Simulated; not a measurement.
**AgI (F-43m) at temperature and pressure**

Wanted: expansion, heat capacity and stiffness of AgI along isobars.

Program: an electronic-structure code. Level of theory: DFT RPBE, scalar-relativistic, plane waves, PAW. Results are calculated unless marked as measured.

The database entry behind the starting cell differs from later determinations by our own check (about 0.3 % short), so it need not match the best structure at ambient conditions.

### Step 1. The structure

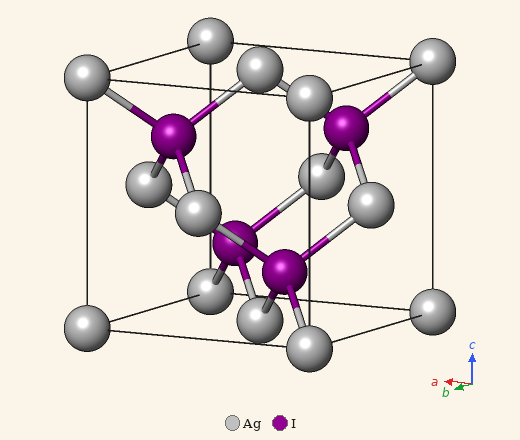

Start, viewed from a free direction; silver light grey, iodine purple. This picture shows the conventional cell, with its axes. Bonds to atoms that aren't drawn are left out. Some periodic images of atoms are drawn too.

Structure file:

```cif
data_structure
_symmetry_space_group_name_H-M 'F-43m'
_symmetry_Int_Tables_number 216
_cell_length_a 6.4730
_cell_length_b 6.4730
_cell_length_c 6.4730
_cell_angle_alpha 90.000
_cell_angle_beta 90.000
_cell_angle_gamma 90.000
_cell_volume 271.22
loop_
_atom_site_label
_atom_site_type_symbol
_atom_site_symmetry_multiplicity
_atom_site_Wyckoff_symbol
_atom_site_fract_x
_atom_site_fract_y
_atom_site_fract_z
_atom_site_occupancy
Ag1 Ag 4 a 0.00000 0.00000 0.00000 1
I1 I 4 d 0.25000 0.25000 0.75000 1
```

### Step 2. A first coarse run

Before spending time, one coarse run tells the gap and the pressure of the starting cell.

Input file input.yaml:

```yaml
crystal:
  lattice:
    - [0.0, 3.2365, 3.2365]
    - [3.2365, 0.0, 3.2365]
    - [3.2365, 3.2365, 0.0]
  atoms:
    - { symbol: Ag, position: [0.0, 0.0, 0.0] }
    - { symbol: I, position: [0.25, 0.25, 0.25] }
kpoints:
  mp_grid: { grid: [6, 6, 6] }
hamiltonian:
  xc: rpbe
scf:
  occupations: { method: gaussian, width: 0.1 }
  lower_state_search: "off"
output:
  forces: true
  stress: true
  eigenvalues: true
```

Launch:

```console
$ dft run input.yaml --threads 8 --pin off --max-ram 16384MiB --backend cpu --events-out ev --progress --plain --runs-dir out
```

Numbers of over 12 decimals in the logs are rounded to 6 here.

Output:

```text
Engine: dft, aarch64-unknown-linux-gnu
Pseudopotentials: kind: paw
Pseudopotential: Ag, paw, valence charge 19, recommended cutoff 420 eV (normal), Ag.paw
Pseudopotential: I, paw, valence charge 17, recommended cutoff 420 eV (normal), I.paw
Functional definition: RPBE
  parameter kappa = 0.804
  parameter beta = 0.066725
  exchange = rpbe_x(kappa = kappa, mu = beta*pi^2/3)
  correlation = pbe_c(beta = beta)
Crystal: 2 atoms, lattice volume = 67.804 Å³
Basis set: ecut = 420 eV, 1363 PW (Γ), exchange–correlation on 64×64×64 points (8 copies of the dense FFT grid, shifted against one another)
Bands: 22, of which v1, the nominal top of the filled ones, is band 18 counted from 1 (17 counted from 0)
Symmetry: 24 space group operations
Space group: F-43m (ITA 216), of the structure as read, at distance tolerance 4.1e-5 Å
k-points: 16 of 216 (time reversal used)
Non-local potential: Ag, projectors of the file, l = 0: 3, l = 1: 2, l = 2: 2, l = 3: 1
Non-local potential: I, projectors of the file, l = 0: 2, l = 1: 2, l = 2: 2, l = 3: 2
PAW form: soft (Blöchl's): semilocal exchange-correlation on the pseudo side does not see the compensation charge
PAW frozen core: Ag, regenerated for the run's functional, and the local potential with it (the file was generated under x = pbe(κ = 0.804, μ = 0.219515), c = pbe(β = 0.066725))
PAW frozen core: I, regenerated for the run's functional, and the local potential with it (the file was generated under x = pbe(κ = 0.804, μ = 0.219515), c = pbe(β = 0.066725))
PAW one-centre angular grid: Ag, 590 points (default); XC on 64 Gauss nodes
PAW one-centre angular grid: I, 590 points (default); XC on 64 Gauss nodes
Initial density: superposition of atomic densities (neutral atoms: chi_scale 0, normalization atom), corrected by the library's trained network
Initial wavefunctions: pseudopotential atomic-orbital guess
Functional: x = rpbe, c = pbe(β = 0.066725)
SCF iter   1: F=—  HF=-15121.142918 eV  |F-HF|=—  |Δ(HF+E_count)|=         —  Δρ=3.09e-3  dr2=7.01e-3  ethr=1.77e-3  ⟨swp⟩=6.6  Hψ=1739  notcnv=0
preconditioner: auto → none  [insulator: Δε(μ)=1.558 eV  Ē_g=9.834 eV  σ=0.100 eV  W_gap=1.00  n_scr=14 (ndim 8)  ℏωp=19.1 eV  f_vac=0.216  D(μ)=0.00/eV (n_scr^D=0)  ε∞_Penn≈4.8]
SCF iter   2: F=—  HF=-15121.142315 eV  |F-HF|=—  |Δ(HF+E_count)|=   6.03e-4  Δρ=2.00e-3  dr2=2.14e-3  ethr=1.95e-5  ⟨swp⟩=2.1  Hψ=768  notcnv=0
SCF iter   3: F=—  HF=-15121.141753 eV  |F-HF|=—  |Δ(HF+E_count)|=   5.62e-4  Δρ=4.80e-4  dr2=8.32e-5  ethr=5.93e-6  ⟨swp⟩=2.0  Hψ=486  notcnv=0
SCF iter   4: F=—  HF=-15121.141829 eV  |F-HF|=—  |Δ(HF+E_count)|=   7.63e-5  Δρ=1.33e-4  dr2=8.30e-6  ethr=2.31e-7  ⟨swp⟩=2.1  Hψ=510  notcnv=0
SCF iter   5: F=—  HF=-15121.141840 eV  |F-HF|=—  |Δ(HF+E_count)|=   1.03e-5  Δρ=2.85e-5  dr2=2.98e-7  ethr=2.31e-8  ⟨swp⟩=2.0  Hψ=496  notcnv=0
SCF iter   6: F=-15121.141840 eV  HF=-15121.141840 eV  |F-HF|=2.47e-9  |Δ(HF+E_count)|=   3.71e-7  Δρ=4.60e-6  dr2=1.16e-8  ethr=2.78e-10  ⟨swp⟩=6.9  Hψ=1596  notcnv=0
SCF 1 converged in 6 iterations: F = -15121.141840 eV  dr2 = 1.16e-8
  greatest PAW one-centre occupation: 1.000 electrons in one spin orbital (limit 2), on the Ag atom at site 0 (counted from 0), in its partial waves of l = 0
SCF converged after 6 iterations
Free energy (F): -15121.141840 eV
Harris-Foulkes:  -15121.141840 eV  (|F-HF|=2.47e-9)
Internal energy: -15121.141840 eV  (E = F + TS)
E sigma→0 (E₀):  -15121.141840 eV
Fermi energy:    7.850099 eV
--- Per-component energies (eV) ---
  E_band       = -770.675478
  E_kinetic    = 717.556546
  E_local      = -5489.364310  (includes V_loc(G=0)·N_el)
  E_nonlocal   = -9.827478
  E_hartree    = 2602.195066
  E_xc         = -312.493104
  E_vxc        = -361.961721  (∫ρ·V_xc dr)
  E_paw        = -8738.028303  (= ΣΔE_a)
  E_vpaw       = -831.472239  (= ΣTr[D̂ρ^β])
  E_aug_tail   = 0.000281  (compensation charges beyond the density's cutoff)
  E_ewald      = -3891.008651
  E_core_change = -0.171889  (= ΣΔE_core)
  E_smearing   = -0.000000  (= −TS)
  E_closure    = -0.000000  (closes the sum)
  Σ components = -15121.141840   (vs F -15121.141840, Δ=0.00e0)
--- Forces (eV/Å), atoms counted from 1 ---
  atom   1  Ag     0.00000000     0.00000000    -0.00000000
  atom   2  I     -0.00000000     0.00000000    -0.00000000
  max |Σ_I F_I| component: 9.25e-18 eV/Å
--- Stress (GPa, compression-positive) ---
        4.132855      -0.000000      -0.000000
        0.000000       4.132855       0.000000
       -0.000000       0.000000       4.132855
  P = ⅓ Tr σ = 4.1329 GPa (41.329 kbar)
--- Band table (eV; the first three rows and the last of 16) ---
  k-point 0: bands = [... 14 lower, 3.9853, 7.0792, 7.0792, 7.0792, 8.6139, 12.9105, 12.9105, 12.9105]
  k-point 1: bands = [... 14 lower, 3.9806, 6.0675, 6.8911, 6.8911, 9.4673, 12.7131, 13.1905, 13.1905]
  k-point 2: bands = [... 14 lower, 3.9939, 4.7670, 6.5303, 6.5303, 9.9656, 13.4395, 13.4395, 13.5847]
  k-point 15: bands = [... 14 lower, 4.2475, 4.2479, 5.0327, 5.4128, 11.6405, 11.8156, 14.5306, 14.7453]
```

Run time: 1 s. Hardware: 8 threads of Arm Neoverse V2, shared host; peak memory 0.39 GiB; 2.9 s of CPU time.

This step gave:

```yaml
pressure: 4.133 GPa
gap_on_the_k_mesh: 1.535 eV
volume_per_atom: 33.90 Å³/atom
```

The start is under 4.1 GPa at this level and looks like an insulator or semiconductor on this mesh.

### Step 3. Relaxation

Phonons are second derivatives about a minimum, so cell and atoms are relaxed first, inside the symmetry of the start.

input.yaml, the sections that differ from step 2:

```yaml
kpoints:
  mp_grid: { grid: [8, 8, 8] }
scf:
  occupations: { method: gaussian, width: 0.02 }
  lower_state_search: "off"
relax:
  adjacent_minimum: "off"
  f_tol: 0.005
  max_steps: 80
  cell: { stress_tol: 0.05 }
# crystal, hamiltonian, output: as in step 2
```

Output:

```text
[...]
Crystal: 2 atoms, lattice volume = 67.804 Å³
Basis set: ecut = 420 eV, 1363 PW (Γ), exchange–correlation on 64×64×64 points (8 copies of the dense FFT grid, shifted against one another)
Bands: 22, of which v1, the nominal top of the filled ones, is band 18 counted from 1 (17 counted from 0)
Symmetry: 24 space group operations
[...]
k-points: 29 of 512 (time reversal used)
[...]
SCF iter   1: F=—  HF=-15121.143905 eV  |F-HF|=—  |Δ(HF+E_count)|=         —  Δρ=3.11e-3  dr2=7.08e-3  ethr=1.77e-3  ⟨swp⟩=6.8  Hψ=3202  notcnv=0
[...]
SCF iter   6: F=-15121.142713 eV  HF=-15121.142713 eV  |F-HF|=3.29e-9  |Δ(HF+E_count)|=   3.48e-7  Δρ=4.26e-6  dr2=1.22e-8  ethr=2.78e-10  ⟨swp⟩=6.9  Hψ=2893  notcnv=0
SCF 1 converged in 6 iterations: F = -15121.142713 eV  dr2 = 1.22e-8
[...]
relax step   1: F+E_penalty+E_count = -15121.14271252 eV  Δ(F+E_penalty+E_count) = +0.000e0 eV  max|allowed force component| = 4.626e-17 eV/Å  Δτ_max = 0.0000 Å  P = +4.124 GPa  Ω = 67.804 Å³  (6 SCF iters, dr2 threshold 1.00e-7 eV, accepted)
Crystal: 2 atoms, lattice volume = 78.211 Å³
Basis set: ecut = 420 eV, 1471 PW (Γ), exchange–correlation on 64×64×64 points (8 copies of the dense FFT grid, shifted against one another)
[...]
iter 1 solved again at ethr=6.13e-5 eV; its pass at ethr=3.10e-3 eV (dr2=2.21e-2 eV) is discarded
[...]
SCF iter   6: F=-15121.257800 eV  HF=-15121.257799 eV  |F-HF|=2.49e-7  |Δ(HF+E_count)|=   5.64e-6  Δρ=1.11e-5  dr2=6.54e-8  ethr=5.56e-10  ⟨swp⟩=5.9  Hψ=3354  notcnv=0
SCF 2 converged in 6 iterations: F = -15121.257800 eV  dr2 = 6.54e-8
[...]
relax step   2: F+E_penalty+E_count = -15121.25779973 eV  Δ(F+E_penalty+E_count) = -1.151e-1 eV  max|allowed force component| = 2.486e-17 eV/Å  Δτ_max = 0.0000 Å  P = +0.044 GPa  Ω = 78.211 Å³  energy of the carried Pulay correction = -1.963e-3 eV  (6 SCF iters, dr2 threshold 2.00e-7 eV, accepted)
Basis set: ecut = 420 eV, 1471 PW (Γ), exchange–correlation on 72×72×72 points (8 copies of the dense FFT grid, shifted against one another)
[...]
SCF iter  10: F=-15121.259125 eV  HF=-15121.259125 eV  |F-HF|=3.64e-12  |Δ(HF+E_count)|=  6.95e-10  Δρ=1.57e-8  dr2=2.64e-13  ethr=1.00e-12  ⟨swp⟩=6.0  Hψ=3437  notcnv=0
SCF 3 converged in 10 iterations: F = -15121.259125 eV  dr2 = 2.64e-13
relax step   3: F+E_penalty+E_count = -15121.25912455 eV  Δ(F+E_penalty+E_count) = -1.325e-3 eV  max|allowed force component| = 2.776e-17 eV/Å  Δτ_max = 0.0000 Å  P = +0.032 GPa  Ω = 78.211 Å³  stress off target by 3.22e-2 GPa  SCF on the basis re-selected at this cell (its energy is not comparable with the rows above)  (10 SCF iters)
basis re-selected at this cell: Δ(F+E_penalty+E_count) = -1.325e-3 eV, ΔP = -0.012 GPa vs the last step (what re-selecting the basis moved, of the pressure what is left beyond the Pulay correction that the steps carried, after the strain that the cell walked since its last selection, with what the two solves' SCF thresholds leave and, on support functions, any second-order correction that the steps lacked; it is no measure of the basis error at this ecutwfc). The dense FFT grid was sized anew with the basis: this SCF ran on 36×36×36 points, the steps before it on 32×32×32, so part of this shift can come from that change (see relax.cell in the input reference). [rest of the remark cut]
SCF converged after 10 iterations
Free energy (F): -15121.259125 eV
[...]
Internal energy: -15121.259125 eV  (E = F + TS)
E sigma→0 (E₀):  -15121.259125 eV
Fermi energy:    5.869331 eV
[...]
--- Stress (GPa, compression-positive) ---
        0.032173      -0.000000      -0.000000
       -0.000000       0.032173      -0.000000
       -0.000000       0.000000       0.032173
  P = ⅓ Tr σ = 0.0322 GPa (0.322 kbar)
--- Band table (eV; the first three rows and the last of 29) ---
  k-point 0: bands = [... 14 lower, 2.5481, 5.0957, 5.0957, 5.0957, 6.6426, 11.1666, 11.1666, 11.1666]
  k-point 1: bands = [... 14 lower, 2.5460, 4.5621, 5.0136, 5.0136, 7.1531, 10.9566, 11.3096, 11.3096]
  k-point 2: bands = [... 14 lower, 2.5474, 3.7101, 4.8200, 4.8200, 7.7925, 11.0168, 11.5553, 11.5553]
  k-point 28: bands = [... 14 lower, 2.7441, 2.7605, 3.5029, 3.8243, 9.6039, 10.6800, 11.6492, 12.5452]
--- Relaxed structure (2 steps of the walk, 2 accepted, 1 SCFs on fresh bases) ---
  F+E_penalty+E_count = -15121.25912455 eV   max|allowed force component| = 2.776e-17 eV/Å   (the final SCF, on the basis selected at the relaxed cell)
  cell:  # Å, volume = 78.2111 Å³
    - [0, 3.394268, 3.394268]
    - [3.394268, 0, 3.394268]
    - [3.394268, 3.394268, 0]
  atoms:
    - { symbol: Ag, position: [0, 0, 0] }
    - { symbol: I, position: [0.25, 0.25, 0.25] }
```

Run time: 2.7 s. Hardware: 8 threads; peak memory 0.49 GiB; 18 s of CPU time.

Relaxation path:

| step | energy less that of the first step (eV) | largest force component (eV/Å) | pressure (GPa) | volume (Å³) |
| --- | --- | --- | --- | --- |
| 1 | 0.0000 | 0.0000 | 4.12 | 67.80 |
| 2 | -0.1151 | 0.0000 | 0.04 | 78.21 |
| 3* | -0.1164 | 0.0000 | 0.03 | 78.21 |

Relaxation steps marked * repeat the geometry before them on a plane-wave basis chosen anew for their cell, so energy and pressure can jump there.

The run keeps the 24 symmetry operations that it works with, so distortions that break them were not tested.

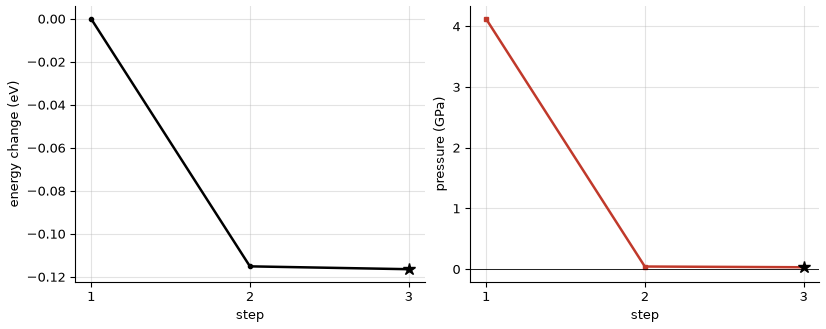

Energy and pressure along the relaxation. Stars mark steps on a basis chosen anew.

| conventional cell, symmetrised | before | after | change |
| --- | --- | --- | --- |
| a (Å) | 6.473 | 6.789 | +4.9 % |
| b (Å) | 6.473 | 6.789 | +4.9 % |
| c (Å) | 6.473 | 6.789 | +4.9 % |
| volume (Å³/atom) | 33.90 | 39.11 | +15.3 % |

Final coordinates:

```xyz
2
Lattice="0.0000 3.3943 3.3943 3.3943 0.0000 3.3943 3.3943 3.3943 0.0000" Properties=species:S:1:pos:R:3 pbc="T T T"
Ag    0.0000    0.0000    0.0000
I     1.6971    1.6971    1.6971
```

Numbers from this step:

- pressure: 0.03217 GPa
- gap on the k-mesh: 1.547 eV
- volume per atom: 39.11 Å³/atom

The relaxation ends with a pressure of 0.03 GPa.

### Step 4. A second relaxation

The relaxation is run once more from where the first one ended, as the script does after a large change of volume or of the gap, with mesh and occupations reviewed.

input.yaml, the sections that differ from step 3:

```yaml
crystal:
  lattice:
    - [0.0, 3.394267888, 3.394267888]
    - [3.394267888, 0.0, 3.394267888]
    - [3.394267888, 3.394267888, 0.0]
  atoms:
    - { symbol: Ag, position: [0.0, 0.0, 0.0] }
    - { symbol: I, position: [0.25, 0.25, 0.25] }
output:
  forces: true
  stress: true
  eigenvalues: true
  write_density: true
  write_potential: true
  elf: true
  volumetric_format: npy
# kpoints, hamiltonian, scf, relax: as in step 3
```

Output:

```text
[...]
Crystal: 2 atoms, lattice volume = 78.211 Å³
Basis set: ecut = 420 eV, 1471 PW (Γ), exchange–correlation on 72×72×72 points (8 copies of the dense FFT grid, shifted against one another)
Bands: 22, of which v1, the nominal top of the filled ones, is band 18 counted from 1 (17 counted from 0)
Symmetry: 24 space group operations
[...]
k-points: 29 of 512 (time reversal used)
[...]
SCF iter   1: F=—  HF=-15121.259759 eV  |F-HF|=—  |Δ(HF+E_count)|=         —  Δρ=2.50e-3  dr2=5.57e-3  ethr=1.77e-3  ⟨swp⟩=6.3  Hψ=3110  notcnv=0
[...]
SCF iter   6: F=-15121.259125 eV  HF=-15121.259125 eV  |F-HF|=1.69e-8  |Δ(HF+E_count)|=   4.78e-7  Δρ=3.80e-6  dr2=8.10e-9  ethr=2.78e-10  ⟨swp⟩=11.1  Hψ=4738  notcnv=0
SCF 1 converged in 6 iterations: F = -15121.259125 eV  dr2 = 8.10e-9
[...]
relax step   1: F+E_penalty+E_count = -15121.25912454 eV  Δ(F+E_penalty+E_count) = +0.000e0 eV  max|allowed force component| = 3.932e-17 eV/Å  Δτ_max = 0.0000 Å  P = +0.032 GPa  Ω = 78.211 Å³  (6 SCF iters, dr2 threshold 1.00e-7 eV, accepted)
[...]
SCF iter   1: F=—  HF=-15121.259117 eV  |F-HF|=—  |Δ(HF+E_count)|=         —  Δρ=3.44e-6  dr2=4.10e-9  ethr=1.88e-7  ⟨swp⟩=3.6  Hψ=4814  notcnv=0
eigensolver tolerance schedule: the retry pair's looser diagonalisation over-reported the residual by 16497.45 of it (diagonalisation noise at an unbounded share of the residual, at the tolerance the schedule requests for it); recorded, not acted on — ethr = c·dr2/N_el stays at c = 1.0e-1
[...]
SCF iter   2: F=—  HF=-15121.259125 eV  |F-HF|=—  |Δ(HF+E_count)|=   7.27e-6  Δρ=1.90e-6  dr2=1.95e-9  ethr=1.14e-11  ⟨swp⟩=3.3  Hψ=1415  notcnv=0
[...]
SCF iter   6: F=-15121.259125 eV  HF=-15121.259125 eV  |F-HF|=7.28e-12  |Δ(HF+E_count)|=  2.73e-11  Δρ=2.48e-8  dr2=3.59e-13  ethr=1.00e-12  ⟨swp⟩=7.0  Hψ=3130  notcnv=0
SCF 2 converged in 6 iterations: F = -15121.259125 eV  dr2 = 3.59e-13
relax step   2: F+E_penalty+E_count = -15121.25912455 eV  Δ(F+E_penalty+E_count) = -9.499e-9 eV  max|allowed force component| = 4.857e-17 eV/Å  Δτ_max = 0.0000 Å  P = +0.032 GPa  Ω = 78.211 Å³  stress off target by 3.22e-2 GPa  SCF on the basis re-selected at this cell (its energy is not comparable with the rows above)  (6 SCF iters)
[...]
SCF converged after 6 iterations
Free energy (F): -15121.259125 eV
[...]
Internal energy: -15121.259125 eV  (E = F + TS)
E sigma→0 (E₀):  -15121.259125 eV
Fermi energy:    5.869331 eV
[...]
--- Stress (GPa, compression-positive) ---
        0.032172       0.000000      -0.000000
        0.000000       0.032172       0.000000
       -0.000000       0.000000       0.032172
  P = ⅓ Tr σ = 0.0322 GPa (0.322 kbar)
--- Band table (eV; the first three rows and the last of 29) ---
  k-point 0: bands = [... 14 lower, 2.5481, 5.0957, 5.0957, 5.0957, 6.6426, 11.1666, 11.1666, 11.1666]
  k-point 1: bands = [... 14 lower, 2.5460, 4.5621, 5.0136, 5.0136, 7.1531, 10.9566, 11.3096, 11.3096]
  k-point 2: bands = [... 14 lower, 2.5474, 3.7101, 4.8200, 4.8200, 7.7925, 11.0168, 11.5553, 11.5553]
  k-point 28: bands = [... 14 lower, 2.7441, 2.7605, 3.5029, 3.8243, 9.6039, 10.6800, 11.6492, 12.5452]
--- Relaxed structure (1 steps of the walk, 1 accepted, 1 SCFs on fresh bases) ---
[...]
cell:  # Å, volume = 78.2111 Å³
    - [0.0, 3.394267888, 3.394267888]
    - [3.394267888, 0.0, 3.394267888]
    - [3.394267888, 3.394267888, 0.0]
  atoms:
    - { symbol: Ag, position: [0.0, 0.0, 0.0] }
    - { symbol: I, position: [0.25, 0.25, 0.25] }
```

Elapsed: 2 s, on 8 threads; peak memory 0.49 GiB.

Little changed from the start: no atom moved by 0.005 Å and no cell edge by 0.1 %.

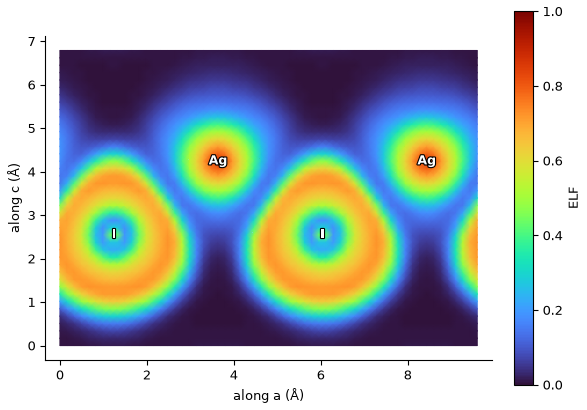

ELF in the ac plane of a cell with a along [110], b along [-110] and c along [001] of the cube at fractional y = 0.000, with atoms of Ag and I within 0.2 Å of it. It is the smooth field of the valence electrons, not physical close to the nuclei. The map starts off the cell's origin, so that atoms lie inside it.

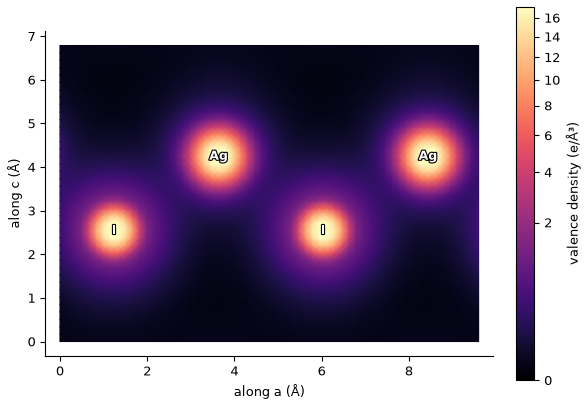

Valence density in the ac plane of a cell with a along [110], b along [-110] and c along [001] of the cube at fractional y = 0.000, with atoms of Ag and I within 0.2 Å of it. It is the smooth field of the valence electrons, not physical close to the nuclei. The map starts off the cell's origin, so that atoms lie inside it. The colour scale is stretched toward low values.

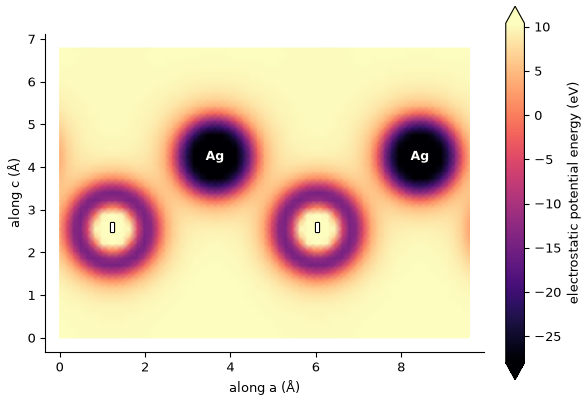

Electrostatic potential energy in the ac plane of a cell with a along [110], b along [-110] and c along [001] of the cube at fractional y = 0.000, with atoms of Ag and I within 0.2 Å of it. With pseudopotentials it is smooth inside the atoms' cores, unlike the true potential. The map starts off the cell's origin, so that atoms lie inside it.

### Step 5. Relaxing to small residual forces and stress

The relaxation is repeated with tighter thresholds on force and stress, since phonons are sensitive to what is left; a change of mesh or smearing in the input moves the cell too.

input.yaml, the sections that differ from step 4:

```yaml
scf:
  occupations: { method: fixed }
  lower_state_search: "off"
output:
  forces: true
  stress: true
  eigenvalues: true
relax:
  adjacent_minimum: "off"
  f_tol: 0.001
  max_steps: 60
  cell: { stress_tol: 0.01 }
# crystal, kpoints, hamiltonian: as in step 4
```

Output:

```text
[...]
Crystal: 2 atoms, lattice volume = 78.211 Å³
Basis set: ecut = 420 eV, 1471 PW (Γ), exchange–correlation on 72×72×72 points (8 copies of the dense FFT grid, shifted against one another)
Bands: 22, of which v1, the nominal top of the filled ones, is band 18 counted from 1 (17 counted from 0)
Symmetry: 24 space group operations
[...]
k-points: 29 of 512 (time reversal used)
[...]
k-point 28: bands = [... 14 lower, 2.7324, 2.7482, 3.4916, 3.8116, 9.5858, 10.6661, 11.6338, 12.5312]
--- Relaxed structure (2 steps of the walk, 2 accepted, 1 SCFs on fresh bases) ---
[...]
cell:  # Å, volume = 78.3045 Å³
    - [0, 3.395618, 3.395618]
    - [3.395618, 0, 3.395618]
    - [3.395618, 3.395618, 0]
  atoms:
    - { symbol: Ag, position: [0, 0, 0] }
    - { symbol: I, position: [0.25, 0.25, 0.25] }
[key lines of the parts left out:]
SCF converged after 9 iterations
Free energy (F): -15121.259125 eV
Fermi energy:    5.080436 eV
P = ⅓ Tr σ = 0.0090 GPa (0.090 kbar)
```

Wall time 2.8 s (8 threads); peak memory 0.48 GiB.

Little changed from the start: no atom moved by 0.005 Å and no cell edge by 0.1 %.

Numbers from this step:

```yaml
pressure: 0.008964 GPa
volume_per_atom: 39.15 Å³/atom
```

The residual pressure is 0.0090 GPa, small enough for phonons.

[end of part 1 of 3]

[Logs are printed without paths, hosts, clocks, repeated set-up lines and the standing remarks that a program may print on its own settings, such as how far it seeks lower states.]

[Hosts, paths, dates, database ids (printed as entryN), source tags and the programs' standing remarks are cut or masked in the printed files.]

[A step with changed settings may run another functional than the one named; its input shows which.]
